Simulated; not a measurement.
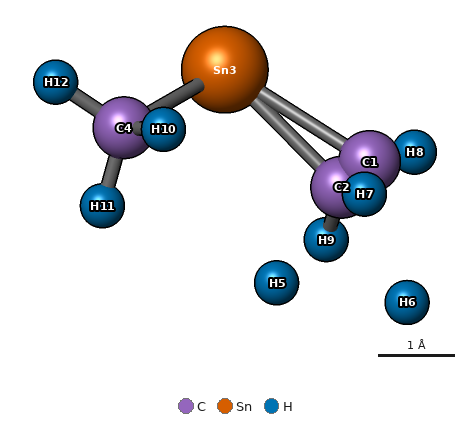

Figure 1. The structure (ball-and-stick view, seen at a tilt; atoms are numbered from 1 in the order of the input). Sticks mark near contacts. Bond lengths as drawn: C–C 0.52 Å, C–H 0.72 to 1.10 Å and C–Sn 2.19 to 2.30 Å.

Run report: C3H8Sn (charge +1), single-point calculation

System: C3H8Sn, charge +1, multiplicity 2.
Method: UKS RPBE-d4/def2-mTZVP.

Some settings of this run were made unusual or wrong on purpose. The geometry comes from this level: PBE0-D4/def2-TZVP. Figures and captions count atoms from 1; the log counts them from 0 in places.

### The input
```yaml
crystal:
  periodic: [false, false, false]
  atoms:
    - {symbol: C, position_ang: [-0.233574, 0.367604, 1.591094]}
    - {symbol: C, position_ang: [-0.533574, 0.067604, 1.291094]}
    - {symbol: Sn, position_ang: [1.064830, -1.403375, 0.919432]}
    - {symbol: C, position_ang: [1.147537, -1.100523, -1.247262]}
    - {symbol: H, position_ang: [-0.987444, 0.764471, -0.719916]}
    - {symbol: H, position_ang: [-1.604588, 1.818204, 0.549382]}
    - {symbol: H, position_ang: [0.110758, 1.813476, 0.161562]}
    - {symbol: H, position_ang: [-0.359958, 0.480919, 2.290486]}
    - {symbol: H, position_ang: [-1.433780, -0.556724, 1.397600]}
    - {symbol: H, position_ang: [1.387813, -0.056580, -1.471957]}
    - {symbol: H, position_ang: [0.164993, -1.305931, -1.685424]}
    - {symbol: H, position_ang: [1.887155, -1.746007, -1.721540]}
basis:
  gaussian: {orbitals: def2-mTZVP}
total_charge: 1
magnetization: {spin_polarized: true, initial_magnetization: 1}
hamiltonian: {xc: {name: RPBE}, dispersion: d4}
scf: {lower_state_search: full}
output: {forces: true}
```

Launch command:
```bash
dft run in.yaml --threads 4 --pin off --events-out ev --progress --plain --max-ram 10444MiB
```

### The program's output
```
Functional definition: RPBE
  name "RPBE"
  cite "Hammer, Hansen & Nørskov, Phys. Rev. B 59, 7413 (1999) doi:10.1103/PhysRevB.59.7413"
  cite "Perdew, Burke & Ernzerhof, Phys. Rev. Lett. 77, 3865 (1996) doi:10.1103/PhysRevLett.77.3865"
  parameter kappa = 0.804
  parameter beta = 0.06672455060314922
  exchange = rpbe_x(kappa = kappa, mu = beta*pi^2/3)
  correlation = pbe_c(beta = beta)
1281 factors; their error is unknown
mean field evaluation 1: about -8830.6751 eV, gradient 1.5e2 eV
mean field evaluation 2: about -8437.6516 eV, gradient 1.9e2 eV
mean field evaluation 4: about -8905.3078 eV, gradient 5.7e1 eV
mean field evaluation 8: about -8917.3040 eV, gradient 2.4e1 eV
mean field evaluation 16: about -8926.0076 eV, gradient 1.3e0 eV
mean field evaluation 32: about -8926.0242 eV, gradient 2.6e-5 eV
mean field evaluation 64: about -8910.0930 eV, gradient 3.5e1 eV
mean field evaluation 96: about -8918.3882 eV, gradient 1.8e1 eV
mean field evaluation 128: about -8828.3316 eV, gradient 1.3e2 eV
mean field evaluation 160: about -8908.6296 eV, gradient 3.2e1 eV
mean field evaluation 192: about -8915.9099 eV, gradient 3.5e1 eV
mean field evaluation 224: about -8926.0061 eV, gradient 1.9e0 eV
mean field evaluation 256: about -8926.0031 eV, gradient 1.4e-2 eV
mean field evaluation 288: about -8926.0179 eV, gradient 8.4e-1 eV
mean field -8926.02418948 eV, -328.0253386868 hartree, gradient 9.5e-6 eV, S^2 1.092916; 16 other end points of the search recorded, 0 dependent functions left out
the calculation of the forces begins
reference -8926.02423797 eV, -328.0253404689 hartree; 24, 23 occupied and 93, 94 virtual orbitals, 1281 factors
Total energy: -8926.93228392 eV, -328.0587105422 hartree
Atom 0 at    -0.233574     0.367604     1.591094 Å, force   378.064099   371.809935   345.875573 eV/Å
Atom 1 at    -0.533574     0.067604     1.291094 Å, force  -379.326343  -378.579331  -379.763965 eV/Å
Atom 2 at     1.064830    -1.403375     0.919432 Å, force     2.778213    -3.919419    -1.029970 eV/Å
Atom 3 at     1.147537    -1.100523    -1.247262 Å, force    -0.561685     0.499933     0.357626 eV/Å
Atom 4 at    -0.987444     0.764471    -0.719916 Å, force    -1.410379     0.271529     0.324994 eV/Å
Atom 5 at    -1.604588     1.818204     0.549382 Å, force     1.492950    -0.325004    -1.902772 eV/Å
Atom 6 at     0.110758     1.813476     0.161562 Å, force    -0.282964     1.485444     0.353046 eV/Å
Atom 7 at    -0.359958     0.480919     2.290486 Å, force     0.640070    12.057315    40.319084 eV/Å
Atom 8 at    -1.433780    -0.556724     1.397600 Å, force    -1.693749    -3.203710    -4.298137 eV/Å
Atom 9 at     1.387813    -0.056580    -1.471957 Å, force     0.128842     0.253920    -0.166122 eV/Å
Atom 10 at     0.164993    -1.305931    -1.685424 Å, force    -0.126321    -0.086335    -0.131878 eV/Å
Atom 11 at     1.887155    -1.746007    -1.721540 Å, force     0.297266    -0.264278     0.062522 eV/Å
Dipole moment:    -0.265336     0.172373     0.154236 e Å
```

### What the run reported

| quantity | value |
| --- | --- |
| outcome | converged |
| total energy | −8926.9323 eV |
| mean-field energy | −8926.0242 eV |
| dispersion energy | −0.9080 eV |
| ⟨S²⟩ | 1.093 |
| SCF solution under orbital rotations | stable |
| largest force (length of the vector) | 656.834 eV/Å |
| hardware | 4 threads of Arm Neoverse V2, 23 GiB of memory available, shared host |
| wall time | 19 s (CPU time 71 s) |
| peak memory | 0.33 GiB |

### What went wrong

This input holds a deliberate fault: two atoms are placed far too close. The program still converged, but the numbers can't be taken as results for the intended system. ⟨S²⟩ is 1.09 against 0.75 for a pure state: the solution is spin-contaminated.
